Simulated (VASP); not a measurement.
# Mg on the Ga site in GaN, part 9 of 9

Wanted: what Mg on the Ga site costs in GaN and how the lattice relaxes round it. The start is a cell from a database of measured crystal structures.

VASP 6.6.1, plane waves and PAW; the level of theory is named at each step.

So far. Step 8 (The defect cell, spin collinear, charge 0): Levels at the Fermi energy are partly filled: the carrier is shared among close levels or spread over a band.

The database entry behind the starting cell differs from later determinations by our own check (about 0.3 % short, ideal inner coordinate), so it need not match the best structure at ambient conditions.

## (9) The defect cell, charge -1 (continued)

Level of this step: PBEsol; plane waves and PAW (Mg, Ga, N) (VASP).

Relaxation path:

```
step  energy less that of the first step (eV)  largest force (eV/Å)
   1                                   0.0000                2.3965
   2                                  -0.6755                0.6825
   3                                  -0.7449                0.6240
   4                                  -0.8185                0.2812
   5                                  -0.8188                0.2620
   6                                  -0.8371                0.1393
   7                                  -0.8397                0.1396
   8                                  -0.8475                0.0746
   9                                  -0.8476                0.0853
  10                                  -0.8502                0.0577
  11                                  -0.8502                0.0614
  12                                  -0.8514                0.0509
  13                                  -0.8515                0.0470
  14                                  -0.8518                0.0522
  15                                  -0.8519                0.0448
  16                                  -0.8521                0.0431
  17                                  -0.8522                0.0314
  18                                  -0.8524                0.0416
  19                                  -0.8524                0.0296
```

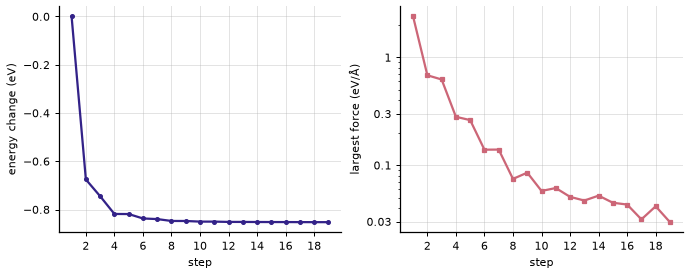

Energy and largest force along the relaxation.

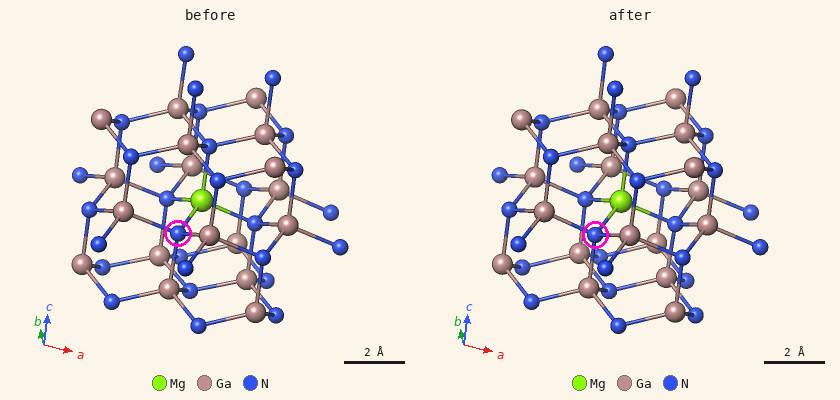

Before and after: the atoms that start within 5 Å of the centre. N238, which moves most, is ringed if it is among them.

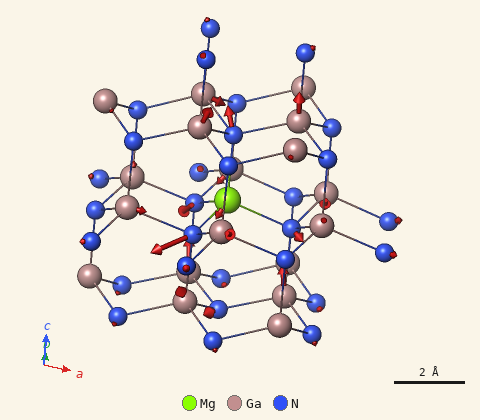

Displacements in the relaxation near the centre, exaggerated; the longest in the cell stands for 0.13 Å.

The atoms that moved most (Å):

```
atom      dx      dy      dz  length
N238  -0.047  -0.116  -0.035   0.130
N226  -0.066   0.051  -0.053   0.099
Ga78  -0.018   0.019   0.070   0.074
Ga88  -0.017   0.067   0.025   0.073
Ga91   0.007  -0.019   0.069   0.071
N151  -0.025   0.007   0.059   0.065
Ga93  -0.016   0.009   0.062   0.064
N153  -0.003  -0.052  -0.002   0.052
```

Numbers from this step:

* electronic cycles: 110
* electrons: 1200
* free energy (TOTEN): -1953.7409 eV
* Fermi energy: 2.965 eV

The run ended after 19 ionic steps, 0.852 eV below its first step, once the forces on the free atoms met EDIFFG = -0.03.

The 4 first neighbours (N) lie 1.97 Å from the site in the perfect crystal and 2.04 Å on average after the relaxation (+3.7 %).

## (10) Formation energies

This step: point defect, PBEsol; plane waves and PAW (VASP 6.6.1).

No new run; the numbers come from the runs before.

Numbers from this step:

```
formation energy of the neutral defect : 1.167 eV
gap of the host                        : 1.743 eV
dielectric constant in the correction  : 10.94
host formation enthalpy                : -0.6073 eV/atom
```

Formation energies (Ga from its element, Mg from its element), with the Fermi level at the valence top and at the conduction bottom (gap 1.74 eV):

```
charge  at valence top (eV)  at conduction bottom (eV)  correction included (eV)
     0                 1.17                       1.17                      0.00
    −1                 1.31                      -0.44                      0.09
```

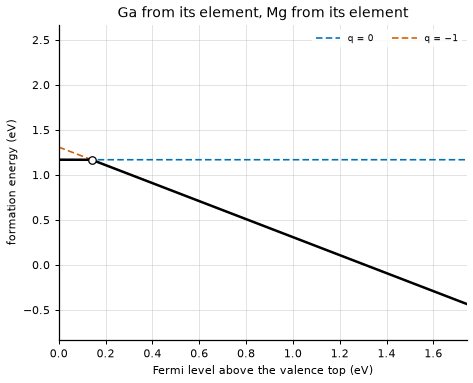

Formation energy against Fermi level; the thick line follows the lowest charge state and circles mark the transition levels.

The formation energy is the energy of the relaxed defect cell less that of the perfect cell, with each removed atom booked to its reference and each added atom taken from it. For charge q, q times the Fermi level (the perfect cell's valence-band top plus E_F) and an image-charge term are added.

References, in eV an atom: Mg -1.721 (crystal P6_3/mmc), Ga -3.339 (crystal Cmce) and N -8.508 (N2 molecule). They were run at the supercell's cutoff and functional, without U, and count both elements from their own phases.

By charge state:

```
charge  formation energy, Fermi level at the valence-band top (eV)  of which image charge (eV)  shift of the far core potentials (eV)  moment (μB)  largest move from the displaced start (Å)
    -1                                                       1.308                       0.086                                 -0.051      no spin                                       0.13
     0                                                       1.167                       0.000                                 -0.042         0.00                                       0.11
```

The image-charge term is the point-charge Madelung energy over a dielectric constant of 10.94 (electrons and ions), scaled by 1 − (1 − 1/ε)/3. The potential shift aligns the single-particle levels and is not added to the energies; levels within 0.4 eV of an edge, or in cells whose shift exceeds 0.2 eV, are left out, since at this cell size they may be band states; some may be the defect's own.

Levels between neighbouring charges run, above the valence-band top: (0/-1) at 0.14 eV. The gap of the perfect cell on its mesh is 1.74 eV; a level outside it means that one of its two charges is never the lower one for a Fermi level in the gap. Without the image-charge terms (0/-1) would lie at 0.05 eV, next to a band edge, so this level is mostly the correction.

## (11) Outcome

```
formation energy at charge -1 : 1.308 eV
formation energy at charge 0  : 1.167 eV
gap of the host               : 1.74 eV
host formation enthalpy       : -0.607 eV/atom
```

What this shows: Mg on the Ga site costs 1.31 eV at charge -1 and 1.17 eV at charge 0 with the Fermi level at the valence-band top, with every exchanged atom at the energy of its element. At charge 0: The 4 first neighbours (N) lie 1.97 Å from the site in the perfect crystal and 2.04 Å on average after the relaxation (+3.8 %). At charge -1: The 4 first neighbours (N) lie 1.97 Å from the site in the perfect crystal and 2.04 Å on average after the relaxation (+3.7 %). With the Fermi level at the valence-band top the lowest of the charge states run is 0, and at the conduction-band bottom -1. Semilocal functionals make the gap too small, so transition levels near the band edges are uncertain. At charge 0 the unpaired carrier holds well under 1 μB and is spread over several levels, so that state is not a localised one at this level and the charge correction does not strictly apply between it and its neighbours. Where a line falls below zero the defect would form of itself and pin the Fermi level, or these elemental references lie outside the host's range of stability. The supercell of 300 atoms is small and sampled at the zone centre alone, so interactions between images remain.

Comparison with the measured values:

| quantity | measured | PBEsol |
| --- | --- | --- |
| lattice constant a (Å) | 3.189 | 3.217 (+0.9 %) |
| lattice constant c (Å) | 5.186 | 5.235 (+0.9 %) |
| band gap (direct gap) (eV) | 3.4 | 1.75 (-1.65 eV) |

Measured values from arxiv:1710.05670 (2017) and arxiv:2008.11387 (2020).

Verdict: The lattice constant a is off by +0.9 %: fair agreement. The lattice constant c is off by +0.9 %: fair agreement. The band gap is off by -1.65 eV: a clear miss. Local and semilocal functionals usually give gaps below the measured ones. Zero-point and thermal motion shift the measured gap. The grades are ours: good and fair within 0.7 and 1.5 % for the lattice constant a and 0.8 and 2 % for the lattice constant c. Zero-point motion and thermal expansion are not in the computed lattice constants. As a rule both would widen the computed cell, so the excess over experiment is if anything larger than shown.

Measured cost of this study's runs, whether or not they are used above (VASP), all on 1 × NVIDIA H100 80GB HBM3 (shared with other runs) with 1 MPI rank × 5 threads of AMD EPYC 7R13 (Zen 3), shared host:

| run | level | formula | atoms | charge | k-mesh | cutoff | wall time |
| --- | --- | --- | --- | --- | --- | --- | --- |
| cell relaxation | PBEsol | GaN | 4 | 0 | 5×5×3 | 520 eV | 11 s |
| DFPT phonons and dielectric response | PBEsol | GaN | 4 | 0 | 6×6×3 | 400 eV | 2.7 min |
| SCF | PBEsol | GaN | 300 | 0 | 1×1×1 | 400 eV | 91 s |
| cell relaxation | PBEsol | Mg | 2 | 0 | 10×10×5 | 400 eV | 44 s |
| cell relaxation | PBEsol | Ga | 4 | 0 | 7×7×6 | 400 eV | 49 s |
| relaxation of atoms | PBEsol | N | 2 | 0 | 1×1×1 | 400 eV | 9.8 s |
| relaxation of atoms | PBEsol, spin-polarised | MgGa149N150 | 300 | 0 | 1×1×1 | 400 eV | 38 min |
| relaxation of atoms | PBEsol | MgGa149N150 | 300 | -1 | 1×1×1 | 400 eV | 13 min |

[Lines on the potential files, build, host, timing and source positions are cut from VASP's logs without a mark.]

[Logs are printed without paths, hosts, clocks, repeated set-up lines and the standing remarks that a program may print on its own settings, such as how far it seeks lower states.]

[Hosts, paths, dates, database ids (printed as entryN), source tags and the programs' standing remarks are cut or masked in the printed files.]

[Runs that stopped without an error message from VASP are left out.]

[In band tables of VASP the shares of atoms and orbitals are scaled to a sum of 1 inside the atoms' spheres.]
